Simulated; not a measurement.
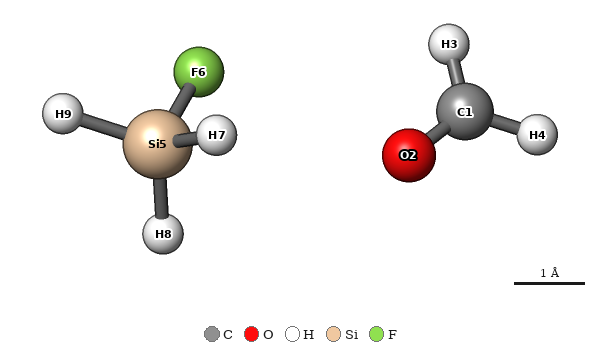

The structure as given in the input (ball-and-stick view, seen at a tilt; atoms are numbered from 1 in the order of the input).

**Run report: CH5FOSi, geometry relaxation (part 1 of 2)**

System: CH5FOSi.
Method: RKS PBE-D4/def2-SVP.

Figures and captions count atoms from 1; the log counts them from 0 in places.

**The input**
```yaml
crystal:
  periodic: [false, false, false]
  atoms:
    - {symbol: C, position_ang: [-0.006800, -0.050100, -2.490400]}
    - {symbol: O, position_ang: [0.206800, -0.931500, -1.714900]}
    - {symbol: H, position_ang: [0.278300, 0.999200, -2.298300]}
    - {symbol: H, position_ang: [-0.507700, -0.215300, -3.460200]}
    - {symbol: Si, position_ang: [0.025600, -0.056400, 2.018400]}
    - {symbol: F, position_ang: [-0.251300, 1.437500, 1.478300]}
    - {symbol: H, position_ang: [0.843500, -0.686600, 0.998500]}
    - {symbol: H, position_ang: [-1.296300, -0.641700, 2.180000]}
    - {symbol: H, position_ang: [0.708000, 0.145000, 3.288600]}
basis:
  gaussian: {orbitals: def2-SVP}
hamiltonian: {xc: pbe, dispersion: d4}
relax: {f_tol: 0.03, max_steps: 250}
```

Run as:
```bash
dft run in.yaml --threads 4 --pin off --events-out ev --progress --plain --max-ram 9574MiB
```

**What the program printed**
```
Functional definition: PBE
  name "PBE"
  cite "Perdew, Burke & Ernzerhof, Phys. Rev. Lett. 77, 3865 (1996) doi:10.1103/PhysRevLett.77.3865"
  parent pbe
  parameter kappa = 0.804
  parameter beta = 0.06672455060314922
  exchange = pbe_x(kappa = kappa, mu = beta*pi^2/3)
  correlation = pbe_c(beta = beta)
935 factors; their error is unknown
mean field evaluation 1: about -13738.1789 eV, gradient 4.7e1 eV
mean field evaluation 2: about -13726.4306 eV, gradient 9.4e1 eV
mean field evaluation 4: about -13742.4793 eV, gradient 7.0e0 eV
mean field evaluation 8: about -13742.5100 eV, gradient 1.3e-1 eV
mean field -13742.51006395 eV, -505.0279298422 hartree, gradient 2.7e-5 eV, S^2 0.000000; 0 other end points of the search recorded, 0 dependent functions left out
the calculation of the forces begins
reference -13742.51009876 eV, -505.0279311217 hartree; 21, 21 occupied and 64, 64 virtual orbitals, 935 factors
relax step   1: F+E_penalty+E_count = -13742.60700652 eV  Δ(F+E_penalty+E_count) = +0.000e0 eV  max|allowed force component| = 1.210e0 eV/Å  Δτ_max = 0.0000 Å  (25 SCF iters, accepted)
these checks for a lower state are left out or cut short: starts, cluster_reference, orbital_swaps, neighbouring_geometries, increment
935 factors; their error is unknown
mean field evaluation 16: about -13742.6249 eV, gradient 5.4e0 eV
mean field -13742.67657734 eV, -505.0340490967 hartree, gradient 2.6e-5 eV, S^2 0.000000; 0 other end points of the search recorded, 0 dependent functions left out
[... from here on the field's lines of each further geometry are left out, up to the last ...]
relax step   2: F+E_penalty+E_count = -13742.78188087 eV  Δ(F+E_penalty+E_count) = -1.749e-1 eV  max|allowed force component| = 4.719e-1 eV/Å  Δτ_max = 0.1949 Å  (27 SCF iters, accepted)
relax step   3: F+E_penalty+E_count = -13742.80413032 eV  Δ(F+E_penalty+E_count) = -2.225e-2 eV  max|allowed force component| = 7.631e-1 eV/Å  Δτ_max = 0.1602 Å  (35 SCF iters, accepted)
relax step   4: F+E_penalty+E_count = -13742.84507053 eV  Δ(F+E_penalty+E_count) = -4.094e-2 eV  max|allowed force component| = 4.701e-1 eV/Å  Δτ_max = 0.1947 Å  (27 SCF iters, accepted)
relax step   5: F+E_penalty+E_count = -13742.80739897 eV  Δ(F+E_penalty+E_count) = +3.767e-2 eV  max|allowed force component| = 1.690e0 eV/Å  Δτ_max = 0.1951 Å  (34 SCF iters, rejected (line search))
relax step   6: F+E_penalty+E_count = -13742.86194245 eV  Δ(F+E_penalty+E_count) = -1.687e-2 eV  max|allowed force component| = 6.919e-1 eV/Å  Δτ_max = 0.0967 Å  (26 SCF iters, accepted)
relax step   7: F+E_penalty+E_count = -13742.89563832 eV  Δ(F+E_penalty+E_count) = -3.370e-2 eV  max|allowed force component| = 2.554e-1 eV/Å  Δτ_max = 0.0975 Å  (27 SCF iters, accepted)
relax step   8: F+E_penalty+E_count = -13742.92189822 eV  Δ(F+E_penalty+E_count) = -2.626e-2 eV  max|allowed force component| = 1.034e-1 eV/Å  Δτ_max = 0.1469 Å  (28 SCF iters, accepted)
relax step   9: F+E_penalty+E_count = -13742.95029525 eV  Δ(F+E_penalty+E_count) = -2.840e-2 eV  max|allowed force component| = 3.384e-1 eV/Å  Δτ_max = 0.1904 Å  (28 SCF iters, accepted)
relax step  10: F+E_penalty+E_count = -13742.95560217 eV  Δ(F+E_penalty+E_count) = -5.307e-3 eV  max|allowed force component| = 4.743e-1 eV/Å  Δτ_max = 0.0934 Å  (28 SCF iters, accepted)
relax step  11: F+E_penalty+E_count = -13742.96331247 eV  Δ(F+E_penalty+E_count) = -7.710e-3 eV  max|allowed force component| = 1.720e-1 eV/Å  Δτ_max = 0.0547 Å  (28 SCF iters, accepted)
relax step  12: F+E_penalty+E_count = -13742.96429196 eV  Δ(F+E_penalty+E_count) = -9.795e-4 eV  max|allowed force component| = 1.497e-1 eV/Å  Δτ_max = 0.0148 Å  (29 SCF iters, accepted)
relax step  13: F+E_penalty+E_count = -13742.96511216 eV  Δ(F+E_penalty+E_count) = -8.202e-4 eV  max|allowed force component| = 1.492e-1 eV/Å  Δτ_max = 0.0099 Å  (30 SCF iters, accepted)
relax step  14: F+E_penalty+E_count = -13742.97098617 eV  Δ(F+E_penalty+E_count) = -5.874e-3 eV  max|allowed force component| = 1.911e-1 eV/Å  Δτ_max = 0.1129 Å  (27 SCF iters, accepted)
relax step  15: F+E_penalty+E_count = -13742.96545129 eV  Δ(F+E_penalty+E_count) = +5.535e-3 eV  max|allowed force component| = 3.835e-1 eV/Å  Δτ_max = 0.0656 Å  (28 SCF iters, rejected (line search))
relax step  16: F+E_penalty+E_count = -13742.97245328 eV  Δ(F+E_penalty+E_count) = -1.467e-3 eV  max|allowed force component| = 6.334e-2 eV/Å  Δτ_max = 0.0328 Å  (28 SCF iters, accepted)
relax step  17: F+E_penalty+E_count = -13742.97300594 eV  Δ(F+E_penalty+E_count) = -5.527e-4 eV  max|allowed force component| = 3.169e-2 eV/Å  Δτ_max = 0.0377 Å  (27 SCF iters, accepted)
the calculation of the forces begins
reference -13742.84420851 eV, -505.0402094284 hartree; 21, 21 occupied and 64, 64 virtual orbitals, 935 factors
relax step  18: F+E_penalty+E_count = -13742.97312182 eV  Δ(F+E_penalty+E_count) = -1.159e-4 eV  max|allowed force component| = 2.834e-2 eV/Å  Δτ_max = 0.0127 Å  (28 SCF iters, accepted)
```

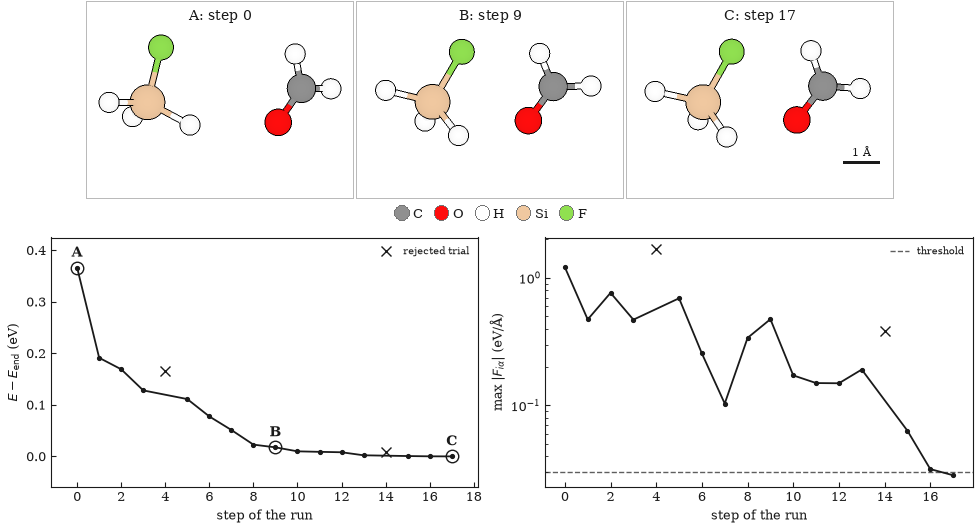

Frames of the relaxation (ball-and-stick view, seen at a tilt) above the curves, on which the letters mark them (the first geometry is step 0 here and step 1 in the log).

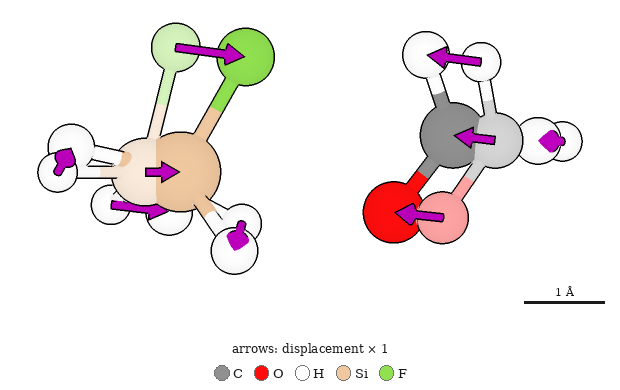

Start (faint) and end (solid) with the displacements as pink arrows, at true length (ball-and-stick view, seen at a tilt). The two geometries are laid on each other by the best rigid fit. The atom that moves furthest after the best rigid fit is F6 (0.90 Å). By element the largest moves are F 0.90 Å, H 0.74 Å, O 0.67 Å, C 0.53 Å, Si 0.45 Å. Among the contacts that change: Si5–H9 1.456 → 1.505 Å, Si5–H7 1.451 → 1.497 Å, Si5–F6 1.612 → 1.651 Å, C1–H3 1.104 → 1.125 Å. Among the angles that change: H7–Si5–H9 114.1° → 108.8°, F6–Si5–H7 105.3° → 110.3°, H8–Si5–H9 112.6° → 108.8°. The energy falls by 0.366 eV in 17 geometry steps. Largest force component: 1.2 eV/Å at the start, 0.028 eV/Å at the end. The line search rejected the trial steps at points 4, 14 (counted from 0) and went back. (Atoms are counted from 1 in the order of the input.)

```
935 factors; their error is unknown
mean field -13742.84417511 eV, -505.0402082009 hartree, gradient 1.9e-5 eV, S^2 0.000000; 1 other end points of the search recorded, 0 dependent functions left out
the calculation of the forces begins
reference -13742.84420851 eV, -505.0402094284 hartree; 21, 21 occupied and 64, 64 virtual orbitals, 935 factors
Total energy: -13742.97315523 eV, -505.0449481327 hartree
Atom 0 at    -0.135403     0.039290    -1.992587 Å, force    -0.008089     0.011013     0.022982 eV/Å
Atom 1 at    -0.149834    -0.878047    -1.198037 Å, force     0.007054     0.013473    -0.015784 eV/Å
Atom 2 at    -0.040947     1.110775    -1.661903 Å, force    -0.000073    -0.021412     0.000853 eV/Å
Atom 3 at    -0.217942    -0.140208    -3.103732 Å, force     0.001235    -0.004134    -0.010423 eV/Å
Atom 4 at     0.106545    -0.079512     1.586694 Å, force    -0.005139     0.025977    -0.017153 eV/Å
Atom 5 at     0.067222     1.303068     0.685624 Å, force     0.000709    -0.028344     0.015423 eV/Å
Atom 6 at     1.308577    -0.897512     1.228698 Å, force     0.003421    -0.004108    -0.001919 eV/Å
Atom 7 at    -1.177851    -0.835345     1.440501 Å, force    -0.000354     0.002330    -0.002874 eV/Å
Atom 8 at     0.239733     0.377591     3.014742 Å, force     0.001235     0.005205     0.008896 eV/Å
Dipole moment:    -0.002799     0.051125    -0.278675 e Å
```

**Trajectory as extended XYZ (Å, eV, eV/Å), 18 frames, from step=1 to step=18**
```
9
Properties=species:S:1:pos:R:3:forces:R:3 step=1 energy=-13742.60701
C    -0.0068   -0.0501   -2.4904   -0.1026   0.5747  -0.4085
O     0.2068   -0.9315   -1.7149    0.2613  -1.2104   1.0641
H     0.2783    0.9992   -2.2983    0.2264   0.8172   0.1916
H    -0.5077   -0.2153   -3.4602   -0.4005  -0.1738  -0.7835
Si    0.0256   -0.0564    2.0184   -0.0402   0.4204  -0.1340
F    -0.2513    1.4375    1.4783   -0.2243   1.1802  -0.4971
H     0.8435   -0.6866    0.9985    0.5140  -0.6863  -0.4548
H    -1.2963   -0.6417    2.1800   -0.6879  -0.6808   0.1842
H     0.7080    0.1450    3.2886    0.4539  -0.2413   0.8381
9
Properties=species:S:1:pos:R:3:forces:R:3 step=2 energy=-13742.78188
C    -0.0173   -0.0442   -2.3388   -0.0086  -0.0510   0.0603
O     0.1403   -0.9402   -1.5415   -0.0503  -0.0583  -0.0556
H     0.2435    1.0245   -2.1082    0.0374   0.1732   0.0761
H    -0.4413   -0.2141   -3.3701   -0.0242  -0.0544  -0.0879
Si    0.0261   -0.0083    1.8841    0.1096  -0.2890   0.0150
F    -0.2537    1.4874    1.3045   -0.0862   0.4719  -0.2210
H     0.8687   -0.7404    0.9017    0.1153  -0.0980  -0.0182
H    -1.2880   -0.6864    2.0719   -0.1734  -0.1130   0.0300
H     0.7217    0.1218    3.1964    0.0803   0.0185   0.2014
9
Properties=species:S:1:pos:R:3:forces:R:3 step=3 energy=-13742.80413
C    -0.0459   -0.0437   -2.3249   -0.0486  -0.4706   0.3034
O     0.0056   -1.0106   -1.5807   -0.0787   0.7631  -0.6258
H     0.1777    1.0144   -1.9625   -0.0746  -0.2981  -0.1015
H    -0.3338   -0.1347   -3.4340    0.1587   0.0358   0.4950
Si    0.0484    0.0063    1.8726    0.0492  -0.3215  -0.0244
F    -0.2364    1.4736    1.1906    0.0267   0.0060  -0.0132
H     0.9456   -0.7858    0.9633   -0.0380   0.0946   0.0971
H    -1.2676   -0.7063    2.0571    0.0741   0.0908  -0.0287
H     0.7065    0.1867    3.2186   -0.0687   0.1000  -0.1018
9
Properties=species:S:1:pos:R:3:forces:R:3 step=4 energy=-13742.84507
C    -0.1009   -0.0167   -2.2459    0.4701  -0.2813  -0.0714
O    -0.0765   -1.0007   -1.5311   -0.2235   0.4631  -0.2693
H     0.1413    1.0230   -1.8570   -0.2299  -0.1731  -0.0108
H    -0.2794   -0.0864   -3.3769   -0.0691   0.0363   0.4566
Si    0.0707   -0.0218    1.8134    0.0864  -0.0974  -0.0224
F    -0.1859    1.3998    1.0177    0.0535  -0.1276   0.0236
H     1.0417   -0.8547    1.0171   -0.0982   0.1031   0.1428
H    -1.2536   -0.7208    1.9788    0.0919   0.0407  -0.0526
H     0.6427    0.2783    3.1838   -0.0812   0.0360  -0.1965
```

The run behind this (9 atoms in its input) took 16 s of wall time on 4 threads of Arm Neoverse V1. The host was shared with other jobs. The program was a development build.
